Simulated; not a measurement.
# IrRu2: a trial structure relaxed, part 2 of 2

Where does this trial cell of IrRu2 go when cell and atoms are let free?

DFT PBE, scalar-relativistic, plane waves, PAW.

**4. Spin check on a coarse mesh**

input.yaml reads:

```yaml
crystal:
  lattice:
    - [2.7161651898, 0.0, 0.0]
    - [-1.3580825949, 2.3522680552, 0.0]
    - [0.0, 0.0, 6.6253021423]
  atoms:
    - { symbol: Ru, position: [0.3333333333, 0.6666666667, 0.6623749382], spin: 1.0 }
    - { symbol: Ru, position: [0.6666666667, 0.3333333333, 0.3376250618], spin: 1.0 }
    - { symbol: Ir, position: [0.0, 0.0, 0.0], spin: 1.0 }
basis:
  ecutwfc: 420
kpoints:
  mp_grid: { grid: [6, 6, 4] }
hamiltonian:
  xc: pbe
scf:
  occupations: { method: gaussian, width: 0.1 }
  lower_state_search: "off"
output:
  forces: true
  stress: true
  eigenvalues: true
  populations: true
magnetization:
  spin_polarized: true
```

Command:

```bash
$ dft run input.yaml --threads 1 --pin off --max-ram 2560MiB --backend cpu --events-out ev --progress --plain --runs-dir out
```

The log of the run, shortened:

```text
[...]
SCF converged after 18 iterations
Magnetization: -0.0000 μB (24.5000 up, 24.5000 down)
Absolute magnetization: 0.0000 μB (∫|ρ↑−ρ↓|, with the PAW one-centre terms)
Spin contamination: 0.0000 ħ² per cell (⟨S²⟩ above its minimum at these occupations)
[...]
--- Stress (GPa, compression-positive) ---
       -0.341879       0.000000       0.000000
        0.000000      -0.341879       0.000000
        0.000000       0.000000      -0.336134
  P = ⅓ Tr σ = -0.3400 GPa (-3.400 kbar)
--- Band table (eV; the first three rows and the last of 48) ---
[...]
--- Löwdin populations: 3 sites ---
  site symbol       q [e]    m [muB]
     0     Ru     15.9471    -0.0000
     1     Ru     15.9471    -0.0000
     2     Ir     16.7485    -0.0000
  spilling = 0.007290 (of n_electrons = 49.000000)
```

Wall time 5.9 s (1 thread of Arm Neoverse V2, shared host); peak memory 0.32 GiB.

Site by site:

| atom | Löwdin electrons |
| --- | --- |
| Ru1 | 15.95 |
| Ru2 | 15.95 |
| Ir3 | 16.75 |

The Löwdin counts miss 0.36 of the 49 electrons, which the atomic orbitals do not span, so they are no charges.

The same cell is solved with trial moments on Ir and Ru. The largest site moment that stays is 0.00 μB and the cell's total 0.00 μB. The workflow keeps spin only above 0.25 μB on a site, so the next run goes without spin.

**5. Relaxation on the finer mesh**

The end of the coarse run is made exact in the group found at a tolerance of 0.06 Å and reduced to its primitive cell.

input.yaml reads:

```yaml
crystal:
  lattice:
    - [2.7161651898, 0.0, 0.0]
    - [-1.3580825949, 2.3522680552, 0.0]
    - [0.0, 0.0, 6.6253021423]
  atoms:
    - { symbol: Ru, position: [0.3333333333, 0.6666666667, 0.6623749382] }
    - { symbol: Ru, position: [0.6666666667, 0.3333333333, 0.3376250618] }
    - { symbol: Ir, position: [0.0, 0.0, 0.0] }
basis:
  ecutwfc: 420
kpoints:
  mp_grid: { grid: [18, 18, 8] }
hamiltonian:
  xc: pbe
scf:
  occupations: { method: gaussian, width: 0.1 }
output:
  forces: true
  stress: true
  eigenvalues: true
  write_density: true
  write_potential: true
  elf: true
  volumetric_format: npy
relax:
  adjacent_minimum: "off"
  f_tol: 0.01
  max_steps: 80
  cell: { stress_tol: 0.05 }
```

Command:

```bash
$ dft run input.yaml --threads 1 --pin off --max-ram 2560MiB --backend cpu --events-out ev --progress --plain --runs-dir out
```

The log of the run:

```text
Warning: RAYON_NUM_THREADS=1 ignored (pool sized by the plan → 1); use --threads N
[... 9 set-up lines as earlier in the session ...]
Crystal: 3 atoms, lattice volume = 42.330 Å³
Basis set: ecut = 420 eV, 845 PW (Γ), exchange–correlation on 40×40×90 points (8 copies of the dense FFT grid, shifted against one another)
Bands: 30, of which v1, the nominal top of the filled ones, is band 25 counted from 1 (24 counted from 0)
[... 1 set-up line as earlier in the session ...]
Space group: P-3m1 (ITA 164), of the structure as read, at distance tolerance 3.5e-5 Å
k-points: 266 of 2592
[... 8 set-up lines as earlier in the session ...]
SCF iter   1: F=—  HF=-23692.623617 eV  |F-HF|=—  |Δ(HF+E_count)|=         —  Δρ=5.03e-3  dr2=2.68e-3  ethr=1.77e-3  ⟨swp⟩=4.5  Hψ=26817  notcnv=0
preconditioner: auto → Kerker (q_TF=auto, 2.796 Å⁻¹)  [metal: Δε(μ)=0.002 eV  Ē_g=5.838 eV  σ=0.100 eV  W_gap=0.01  n_scr=10 (ndim 8)  ℏωp=28.5 eV  f_vac=0.000  D(μ)=3.15/eV (n_scr^D=36)]
SCF iter   2: F=—  HF=-23692.626822 eV  |F-HF|=—  |Δ(HF+E_count)|=   3.20e-3  Δρ=2.77e-3  dr2=7.70e-4  ethr=5.46e-6  ⟨swp⟩=2.0  Hψ=16238  notcnv=0
SCF iter   3: F=—  HF=-23692.627534 eV  |F-HF|=—  |Δ(HF+E_count)|=   7.12e-4  Δρ=2.21e-4  dr2=1.03e-5  ethr=1.57e-6  ⟨swp⟩=2.2  Hψ=11556  notcnv=0
SCF iter   4: F=—  HF=-23692.627527 eV  |F-HF|=—  |Δ(HF+E_count)|=   6.44e-6  Δρ=5.83e-5  dr2=1.13e-6  ethr=2.10e-8  ⟨swp⟩=2.1  Hψ=13371  notcnv=0
SCF iter   5: F=—  HF=-23692.627527 eV  |F-HF|=—  |Δ(HF+E_count)|=   2.97e-8  Δρ=1.16e-5  dr2=1.51e-7  ethr=2.31e-9  ⟨swp⟩=2.2  Hψ=10317  notcnv=0
SCF iter   6: F=-23692.627527 eV  HF=-23692.627527 eV  |F-HF|=3.89e-9  |Δ(HF+E_count)|=   1.22e-9  Δρ=6.01e-6  dr2=9.96e-9  ethr=2.04e-10  ⟨swp⟩=8.8  Hψ=46648  notcnv=0
SCF 1 converged in 6 iterations: F = -23692.627527 eV  dr2 = 9.96e-9
relax step   1: F+E_penalty+E_count = -23692.62752727 eV  Δ(F+E_penalty+E_count) = +0.000e0 eV  max|allowed force component| = 9.373e-2 eV/Å  Δτ_max = 0.0000 Å  P = -1.627 GPa  Ω = 42.330 Å³  (6 SCF iters, dr2 threshold 1.00e-7 eV, accepted)
Crystal: 3 atoms, lattice volume = 41.816 Å³
[... 2 set-up lines as earlier in the session ...]
iter 1 solved again at ethr=1.54e-6 eV; its pass at ethr=3.10e-3 eV (dr2=7.56e-4 eV) is discarded
SCF iter   1: F=—  HF=-23692.625792 eV  |F-HF|=—  |Δ(HF+E_count)|=         —  Δρ=1.34e-3  dr2=5.58e-4  ethr=1.54e-6  ⟨swp⟩=2.0  Hψ=42298  notcnv=0
preconditioner: auto → Kerker (q_TF=auto, 2.801 Å⁻¹)  [metal: Δε(μ)=0.001 eV  Ē_g=5.938 eV  σ=0.100 eV  W_gap=0.01  n_scr=10 (ndim 8)  ℏωp=28.7 eV  f_vac=0.000  D(μ)=3.04/eV (n_scr^D=36)]
SCF iter   2: F=—  HF=-23692.625757 eV  |F-HF|=—  |Δ(HF+E_count)|=   3.52e-5  Δρ=8.05e-4  dr2=2.65e-4  ethr=1.14e-6  ⟨swp⟩=1.0  Hψ=7980  notcnv=0
SCF iter   3: F=—  HF=-23692.625719 eV  |F-HF|=—  |Δ(HF+E_count)|=   3.78e-5  Δρ=1.08e-4  dr2=1.83e-5  ethr=5.42e-7  ⟨swp⟩=2.5  Hψ=10587  notcnv=0
SCF iter   4: F=—  HF=-23692.625718 eV  |F-HF|=—  |Δ(HF+E_count)|=   1.89e-6  Δρ=2.64e-5  dr2=8.00e-7  ethr=3.74e-8  ⟨swp⟩=2.1  Hψ=10801  notcnv=0
iter 5 did not close the SCF: its close was put off for the readings that it lacked (scf_convergence_deferred on its scf_iter line)
SCF iter   5: F=-23692.625717 eV  HF=-23692.625717 eV  |F-HF|=2.20e-8  |Δ(HF+E_count)|=   6.36e-8  Δρ=6.21e-6  dr2=3.03e-8  ethr=1.63e-9  ⟨swp⟩=1.2  Hψ=8171  notcnv=0
SCF iter   6: F=-23692.625717 eV  HF=-23692.625717 eV  |F-HF|=1.49e-9  |Δ(HF+E_count)|=   2.36e-9  Δρ=1.46e-6  dr2=2.01e-9  ethr=6.19e-11  ⟨swp⟩=5.7  Hψ=45546  notcnv=0
SCF 2 converged in 6 iterations: F = -23692.625717 eV  dr2 = 2.01e-9
relax step   2: F+E_penalty+E_count = -23692.62571748 eV  Δ(F+E_penalty+E_count) = +1.810e-3 eV  max|allowed force component| = 3.073e-2 eV/Å  Δτ_max = 0.0064 Å  P = +2.420 GPa  Ω = 41.816 Å³  energy of the carried Pulay correction = +2.365e-4 eV  (6 SCF iters, dr2 threshold 3.00e-7 eV, rejected (line search))
Crystal: 3 atoms, lattice volume = 42.142 Å³
iter 1 solved again at ethr=3.35e-7 eV; its pass at ethr=3.10e-3 eV (dr2=1.64e-4 eV) is discarded
SCF iter   1: F=—  HF=-23692.630892 eV  |F-HF|=—  |Δ(HF+E_count)|=         —  Δρ=7.04e-4  dr2=1.73e-4  ethr=3.35e-7  ⟨swp⟩=2.8  Hψ=42927  notcnv=0
preconditioner: auto → Kerker (q_TF=auto, 2.798 Å⁻¹)  [metal: Δε(μ)=0.006 eV  Ē_g=5.873 eV  σ=0.100 eV  W_gap=0.03  n_scr=10 (ndim 8)  ℏωp=28.6 eV  f_vac=0.000  D(μ)=3.12/eV (n_scr^D=36)]
SCF iter   2: F=—  HF=-23692.630883 eV  |F-HF|=—  |Δ(HF+E_count)|=   9.64e-6  Δρ=4.24e-4  dr2=7.64e-5  ethr=3.35e-7  ⟨swp⟩=1.0  Hψ=7980  notcnv=0
SCF iter   3: F=—  HF=-23692.630865 eV  |F-HF|=—  |Δ(HF+E_count)|=   1.82e-5  Δρ=5.67e-5  dr2=4.23e-6  ethr=1.56e-7  ⟨swp⟩=2.5  Hψ=10815  notcnv=0
SCF iter   4: F=—  HF=-23692.630859 eV  |F-HF|=—  |Δ(HF+E_count)|=   5.92e-6  Δρ=1.45e-5  dr2=2.75e-7  ethr=8.63e-9  ⟨swp⟩=2.0  Hψ=10541  notcnv=0
SCF iter   5: F=—  HF=-23692.630859 eV  |F-HF|=—  |Δ(HF+E_count)|=   2.28e-8  Δρ=3.71e-6  dr2=1.33e-8  ethr=5.61e-10  ⟨swp⟩=1.1  Hψ=8055  notcnv=0
SCF iter   6: F=—  HF=-23692.630859 eV  |F-HF|=—  |Δ(HF+E_count)|=   1.38e-9  Δρ=8.08e-7  dr2=4.59e-10  ethr=2.72e-11  ⟨swp⟩=2.0  Hψ=10737  notcnv=0
SCF iter   7: F=-23692.630859 eV  HF=-23692.630859 eV  |F-HF|=7.28e-12  |Δ(HF+E_count)|=  1.46e-11  Δρ=2.32e-7  dr2=1.57e-11  ethr=1.00e-12  ⟨swp⟩=4.5  Hψ=40063  notcnv=0
SCF 3 converged in 7 iterations: F = -23692.630859 eV  dr2 = 1.57e-11
relax step   3: F+E_penalty+E_count = -23692.63085873 eV  Δ(F+E_penalty+E_count) = -3.331e-3 eV  max|allowed force component| = 1.105e-2 eV/Å  Δτ_max = 0.0042 Å  P = -0.191 GPa  Ω = 42.142 Å³  energy of the carried Pulay correction = +8.596e-5 eV  (7 SCF iters, accepted)
Crystal: 3 atoms, lattice volume = 42.109 Å³
iter 1 solved again at ethr=3.95e-9 eV; its pass at ethr=3.10e-3 eV (dr2=1.93e-6 eV) is discarded
SCF iter   1: F=—  HF=-23692.630906 eV  |F-HF|=—  |Δ(HF+E_count)|=         —  Δρ=6.87e-5  dr2=1.96e-6  ethr=3.95e-9  ⟨swp⟩=3.3  Hψ=38188  notcnv=0
preconditioner: auto → Kerker (q_TF=auto, 2.798 Å⁻¹)  [metal: Δε(μ)=0.006 eV  Ē_g=5.880 eV  σ=0.100 eV  W_gap=0.03  n_scr=10 (ndim 8)  ℏωp=28.6 eV  f_vac=0.000  D(μ)=3.12/eV (n_scr^D=36)]
SCF iter   2: F=—  HF=-23692.630895 eV  |F-HF|=—  |Δ(HF+E_count)|=   1.10e-5  Δρ=3.92e-5  dr2=5.55e-7  ethr=3.95e-9  ⟨swp⟩=1.0  Hψ=7980  notcnv=0
iter 3 did not close the SCF: its close was put off for the readings that it lacked (scf_convergence_deferred on its scf_iter line)
SCF iter   3: F=-23692.630895 eV  HF=-23692.630895 eV  |F-HF|=9.77e-9  |Δ(HF+E_count)|=   7.68e-8  Δρ=6.32e-6  dr2=1.93e-8  ethr=1.13e-9  ⟨swp⟩=2.0  Hψ=10389  notcnv=0
iter 4 did not close the SCF: its close was put off for the readings that it lacked (scf_convergence_deferred on its scf_iter line)
SCF iter   4: F=-23692.630895 eV  HF=-23692.630895 eV  |F-HF|=1.10e-9  |Δ(HF+E_count)|=   2.80e-9  Δρ=1.13e-6  dr2=1.41e-9  ethr=3.93e-11  ⟨swp⟩=2.0  Hψ=10765  notcnv=0
iter 5 did not close the SCF: its close was put off for the readings that it lacked (scf_convergence_deferred on its scf_iter line)
SCF iter   5: F=-23692.630895 eV  HF=-23692.630895 eV  |F-HF|=4.73e-11  |Δ(HF+E_count)|=  1.16e-10  Δρ=2.23e-7  dr2=5.91e-11  ethr=2.89e-12  ⟨swp⟩=2.1  Hψ=11695  notcnv=0
SCF iter   6: F=-23692.630895 eV  HF=-23692.630895 eV  |F-HF|=7.28e-12  |Δ(HF+E_count)|=  7.28e-12  Δρ=7.31e-8  dr2=5.42e-12  ethr=1.00e-12  ⟨swp⟩=4.3  Hψ=33765  notcnv=0
SCF 4 converged in 6 iterations: F = -23692.630895 eV  dr2 = 5.42e-12
relax step   4: F+E_penalty+E_count = -23692.63089456 eV  Δ(F+E_penalty+E_count) = -3.582e-5 eV  max|allowed force component| = 5.633e-3 eV/Å  Δτ_max = 0.0002 Å  P = +0.064 GPa  Ω = 42.109 Å³  energy of the carried Pulay correction = +1.012e-4 eV  (6 SCF iters, dr2 threshold 2.19e-7 eV, accepted)
Crystal: 3 atoms, lattice volume = 42.117 Å³
iter 1 solved again at ethr=2.35e-10 eV; its pass at ethr=3.10e-3 eV (dr2=1.15e-7 eV) is discarded
SCF iter   1: F=—  HF=-23692.630905 eV  |F-HF|=—  |Δ(HF+E_count)|=         —  Δρ=2.33e-5  dr2=1.25e-7  ethr=2.35e-10  ⟨swp⟩=2.6  Hψ=35967  notcnv=0
preconditioner: auto → Kerker (q_TF=auto, 2.798 Å⁻¹)  [metal: Δε(μ)=0.006 eV  Ē_g=5.878 eV  σ=0.100 eV  W_gap=0.04  n_scr=10 (ndim 8)  ℏωp=28.6 eV  f_vac=0.000  D(μ)=3.12/eV (n_scr^D=36)]
SCF iter   2: F=—  HF=-23692.630894 eV  |F-HF|=—  |Δ(HF+E_count)|=   1.09e-5  Δρ=1.37e-5  dr2=4.69e-8  ethr=2.35e-10  ⟨swp⟩=2.2  Hψ=13618  notcnv=0
iter 3 did not close the SCF: its close was put off for the readings that it lacked (scf_convergence_deferred on its scf_iter line)
SCF iter   3: F=-23692.630894 eV  HF=-23692.630894 eV  |F-HF|=2.76e-9  |Δ(HF+E_count)|=   3.92e-9  Δρ=1.87e-6  dr2=3.53e-9  ethr=9.58e-11  ⟨swp⟩=2.2  Hψ=11575  notcnv=0
iter 4 did not close the SCF: its close was put off for the readings that it lacked (scf_convergence_deferred on its scf_iter line)
SCF iter   4: F=-23692.630894 eV  HF=-23692.630894 eV  |F-HF|=2.98e-10  |Δ(HF+E_count)|=  4.22e-10  Δρ=4.28e-7  dr2=3.27e-10  ethr=7.19e-12  ⟨swp⟩=2.4  Hψ=10852  notcnv=0
iter 5 did not close the SCF: its close was put off for the readings that it lacked (scf_convergence_deferred on its scf_iter line)
SCF iter   5: F=-23692.630894 eV  HF=-23692.630894 eV  |F-HF|=7.28e-12  |Δ(HF+E_count)|=  2.91e-11  Δρ=1.04e-7  dr2=7.39e-12  ethr=1.00e-12  ⟨swp⟩=1.0  Hψ=7986  notcnv=0
SCF iter   6: F=-23692.630894 eV  HF=-23692.630894 eV  |F-HF|=3.64e-12  |Δ(HF+E_count)|=  3.64e-12  Δρ=3.13e-8  dr2=8.46e-13  ethr=1.00e-12  ⟨swp⟩=4.0  Hψ=33029  notcnv=0
SCF 5 converged in 6 iterations: F = -23692.630894 eV  dr2 = 8.46e-13
relax step   5: F+E_penalty+E_count = -23692.63089419 eV  Δ(F+E_penalty+E_count) = +3.680e-7 eV  max|allowed force component| = 2.339e-3 eV/Å  Δτ_max = 0.0002 Å  P = +0.007 GPa  Ω = 42.117 Å³  energy of the carried Pulay correction = +9.772e-5 eV  (6 SCF iters, accepted)
[... 1 set-up line as earlier in the session ...]
iter 1 solved again at ethr=1.90e-8 eV; its pass at ethr=3.10e-3 eV (dr2=9.30e-6 eV) is discarded
SCF iter   1: F=—  HF=-23692.630800 eV  |F-HF|=—  |Δ(HF+E_count)|=         —  Δρ=4.90e-5  dr2=4.92e-8  ethr=1.90e-8  ⟨swp⟩=3.2  Hψ=51408  notcnv=0
SCF iter   2: F=—  HF=-23692.630788 eV  |F-HF|=—  |Δ(HF+E_count)|=   1.18e-5  Δρ=2.48e-5  dr2=1.18e-8  ethr=1.00e-10  ⟨swp⟩=2.2  Hψ=14046  notcnv=0
SCF iter   3: F=—  HF=-23692.630788 eV  |F-HF|=—  |Δ(HF+E_count)|=   3.85e-7  Δρ=1.25e-6  dr2=1.98e-10  ethr=2.41e-11  ⟨swp⟩=3.0  Hψ=14544  notcnv=0
iter 4 did not close the SCF: its close was put off for the readings that it lacked (scf_convergence_deferred on its scf_iter line)
SCF iter   4: F=-23692.630788 eV  HF=-23692.630788 eV  |F-HF|=7.28e-12  |Δ(HF+E_count)|=  4.29e-10  Δρ=1.93e-7  dr2=4.74e-12  ethr=1.00e-12  ⟨swp⟩=1.0  Hψ=7980  notcnv=0
iter 5 did not close the SCF: its close was put off for the readings that it lacked (scf_convergence_deferred on its scf_iter line)
SCF iter   5: F=-23692.630788 eV  HF=-23692.630788 eV  |F-HF|=0.00e0  |Δ(HF+E_count)|=  7.28e-12  Δρ=3.76e-8  dr2=4.86e-13  ethr=1.00e-12  ⟨swp⟩=1.0  Hψ=7980  notcnv=0
iter 6 did not close the SCF: its close was put off for the readings that it lacked (scf_convergence_deferred on its scf_iter line)
SCF iter   6: F=-23692.630788 eV  HF=-23692.630788 eV  |F-HF|=3.64e-12  |Δ(HF+E_count)|=  3.64e-12  Δρ=8.20e-9  dr2=4.91e-14  ethr=1.00e-12  ⟨swp⟩=1.0  Hψ=7980  notcnv=0
iter 7 did not close the SCF: its close was put off for the readings that it lacked (scf_convergence_deferred on its scf_iter line)
SCF iter   7: F=-23692.630788 eV  HF=-23692.630788 eV  |F-HF|=1.09e-11  |Δ(HF+E_count)|=  3.64e-12  Δρ=3.51e-9  dr2=1.02e-14  ethr=1.00e-12  ⟨swp⟩=1.0  Hψ=7980  notcnv=0
SCF iter   8: F=-23692.630788 eV  HF=-23692.630788 eV  |F-HF|=1.09e-11  |Δ(HF+E_count)|=  7.28e-12  Δρ=6.57e-10  dr2=2.35e-16  ethr=1.00e-12  ⟨swp⟩=2.0  Hψ=23298  notcnv=0
SCF 6 converged in 8 iterations: F = -23692.630788 eV  dr2 = 2.35e-16
relax step   6: F+E_penalty+E_count = -23692.63078813 eV  Δ(F+E_penalty+E_count) = +1.061e-4 eV  max|allowed force component| = 2.336e-3 eV/Å  Δτ_max = 0.0000 Å  P = +0.012 GPa  Ω = 42.117 Å³  stress off target by 1.69e-2 GPa  SCF on the basis re-selected at this cell (its energy is not comparable with the rows above)  (8 SCF iters)
basis re-selected at this cell: Δ(F+E_penalty+E_count) = +1.061e-4 eV, ΔP = +0.004 GPa vs the last step (what re-selecting the basis moved, of the pressure what is left beyond the Pulay correction that the steps carried, after the strain that the cell walked since its last selection, with what the two solves' SCF thresholds leave and, on support functions, any second-order correction that the steps lacked; it is no measure of the basis error at this ecutwfc). This SCF's stress stands 1.69e-2 GPa from its target on what of the cell is left free (relax.cell.stress_tol is 5.00e-2 GPa) and its largest allowed force component is 2.34e-3 eV/Å (relax.f_tol is 1.00e-2 eV/Å): within both
SCF converged after 8 iterations
Free energy (F): -23692.630788 eV
Harris-Foulkes:  -23692.630788 eV  (|F-HF|=1.09e-11)
Internal energy: -23692.615164 eV  (E = F + TS)
E sigma→0 (E₀):  -23692.622976 eV
Entropy (-TS):   -0.015624 eV (-5.208 meV/atom)
Fermi energy:    23.646683 eV
--- Per-component energies (eV) ---
  E_band       = -214.182114
  E_kinetic    = 1649.538218
  E_local      = -3643.693178  (includes V_loc(G=0)·N_el)
  E_nonlocal   = 758.792937
  E_hartree    = 1237.095034
  E_xc         = -648.685952
  E_vxc        = -778.051778  (∫ρ·V_xc dr)
  E_paw        = -16144.710114  (= ΣΔE_a)
  E_vpaw       = -674.958078  (= ΣTr[D̂ρ^β])
  E_aug_tail   = -0.000303  (compensation charges beyond the density's cutoff)
  E_ewald      = -6900.951806
  E_smearing   = -0.015624  (= −TS)
  E_closure    = 0.000000  (closes the sum)
  Σ components = -23692.630788   (vs F -23692.630788, Δ=0.00e0)
--- Forces (eV/Å), atoms counted from 1 ---
  atom   1  Ru    -0.00000000    -0.00000000    -0.00233582
  atom   2  Ru     0.00000000     0.00000000     0.00233582
  atom   3  Ir    -0.00000000     0.00000000     0.00000000
  max |Σ_I F_I| component: 4.63e-18 eV/Å
--- Stress (GPa, compression-positive) ---
        0.016925       0.000000      -0.000000
        0.000000       0.016925       0.000000
        0.000000       0.000000       0.001299
  P = ⅓ Tr σ = 0.0117 GPa (0.117 kbar)
--- Band table (eV; the first three rows and the last of 266) ---
  k-point 0: bands = ["-68.9224", "-49.4033", "-49.3037", "-25.7743", "-25.5009", "-25.5009", "-19.6549", "-19.0754", "-18.9623", "-18.9623", "-18.8792", "-18.8792", "14.2972", "16.9141", "17.7707", "20.3212", "20.3212", "20.6249", "21.0053", "21.0053", "21.1941", "21.1941", "21.3686", "21.7251", "23.2092", "23.2092", "23.8862", "23.8862", "24.3158", "24.3158"]
  k-point 1: bands = ["-68.9224", "-49.4033", "-49.3037", "-25.7745", "-25.5009", "-25.5009", "-19.6522", "-19.0780", "-18.9623", "-18.9623", "-18.8792", "-18.8792", "14.3435", "16.8955", "17.7210", "20.3211", "20.3211", "20.4475", "20.9992", "20.9992", "21.0251", "21.2339", "21.2339", "22.3631", "23.1773", "23.1773", "23.6774", "23.6774", "24.5321", "24.5321"]
  k-point 2: bands = ["-68.9224", "-49.4034", "-49.3036", "-25.7747", "-25.5008", "-25.5008", "-19.6458", "-19.0844", "-18.9621", "-18.9621", "-18.8793", "-18.8793", "14.4656", "16.8441", "17.5773", "20.1261", "20.3180", "20.3180", "20.8410", "21.0153", "21.0153", "21.3049", "21.3049", "23.0778", "23.0778", "23.1906", "23.4207", "23.4207", "24.8270", "24.8270"]
  k-point 265: bands = ["-68.8707", "-49.2345", "-49.2345", "-25.9381", "-25.9381", "-25.6729", "-19.5325", "-19.5325", "-19.5203", "-19.3484", "-19.1533", "-19.1533", "18.7465", "18.7465", "18.9793", "19.0122", "19.0122", "19.1311", "20.3411", "20.3411", "20.6425", "22.4687", "22.4687", "22.9206", "24.7661", "24.9648", "24.9648", "30.5253", "31.1643", "31.2361"]
--- Relaxed structure (5 steps of the walk, 4 accepted, 1 SCFs on fresh bases) ---
  F+E_penalty+E_count = -23692.63078813 eV   max|allowed force component| = 2.336e-3 eV/Å   (the final SCF, on the basis selected at the relaxed cell)
  cell:  # Å, volume = 42.1167 Å³
    - [2.7059791517273424, 0.0, 0.0]
    - [-1.3529895758636712, 2.3434466875069444, 1.6465442706425307e-32]
    - [0.0, 4.637589351038205e-32, 6.641635732631265]
  atoms:
    - { symbol: Ru, position: [0.3333333333333333, 0.6666666666666666, 0.6616802622791847] }
    - { symbol: Ru, position: [0.6666666666666666, 0.3333333333333333, 0.3383197377208152] }
    - { symbol: Ir, position: [9.249622110554891e-36, 2.046886131995681e-35, 4.091142370561833e-21] }
```

Run time: 83 s. Hardware: 1 thread of Arm Neoverse V2, shared host; peak memory 0.53 GiB.

Relaxation path:

| step | energy from step 1 (eV/cell) | largest force component (eV/Å) | pressure (GPa) | volume (Å³) |
| --- | --- | --- | --- | --- |
| 1 | 0.0000 | 0.0937 | -1.63 | 42.33 |
| 2 | 0.0018 | 0.0307 | 2.42 | 41.82 |
| 3 | -0.0033 | 0.0110 | -0.19 | 42.14 |
| 4 | -0.0034 | 0.0056 | 0.06 | 42.11 |
| 5 | -0.0034 | 0.0023 | 0.01 | 42.12 |
| 6 | -0.0033 | 0.0023 | 0.01 | 42.12 |

Step 1 is the start. Step 6 repeats the geometry before it on a plane-wave basis chosen anew for that cell, so its energy need not be comparable with the rows above. Step 2 was tried and not accepted.

|  | before | after | change |
| --- | --- | --- | --- |
| a (Å) | 2.716 | 2.706 | -0.4 % |
| b (Å) | 2.716 | 2.706 | -0.4 % |
| c (Å) | 6.625 | 6.642 | +0.2 % |
| volume (Å³/atom) | 14.11 | 14.04 | -0.5 % |
| shortest distance (Å) | 2.662 | 2.656 | -0.2 % |
| space group (0.01 Å) | P-3m1 | P-3m1 | same |

The run keeps the 12 symmetry operations of the start, so it could not have lowered the symmetry.

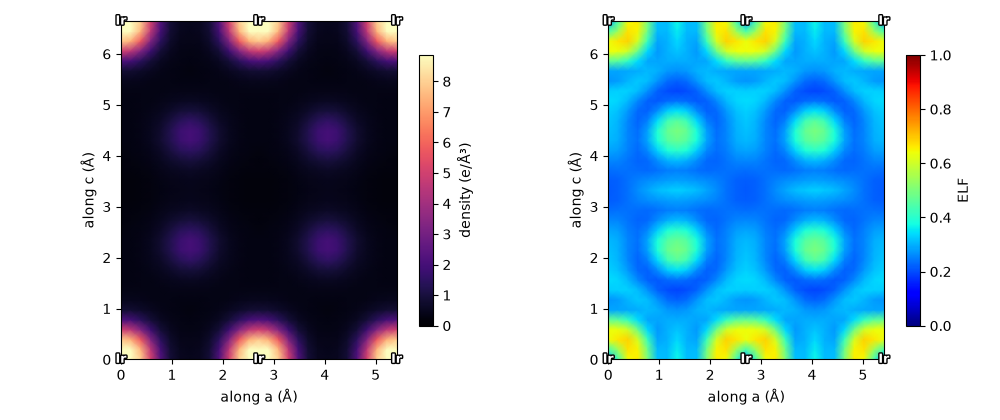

Density (left) and ELF (right) in a lattice plane of the grid's cell (edges 2.71 and 6.64 Å, at 0.000 of the third edge), which holds Ir. Only atoms in the plane are labelled. Both are smooth fields of the valence electrons: close to the nuclei they are not physical.

**6. Outcome**

This closing draws on all 2 parts. Changes of volume or cell count from the first structure of part 1.

```
                              quantity                                                                       value
symmetry at the end (tolerance 0.05 Å)                                                 space group P-3m1 (No. 164)
                     conventional cell  a = 2.706 Å, b = 2.706 Å, c = 6.642 Å, α = 90.00°, β = 90.00°, γ = 120.00°
                                volume                                                               14.04 Å³/atom
              energy over the elements                                                               +0.02 eV/atom
                       gap on the mesh                                                                none (metal)
```

The space group P-3m1 (No. 164) is kept, and the volume per atom grows by 2.8 % from the first guess. The formation energy of this structure is too near zero to say whether it is bound against the elements. No finished test with a distortion of lower symmetry is shown, so the end may be a saddle point. Spin-orbit coupling is left out for Ir. Other magnetic orders were not searched.
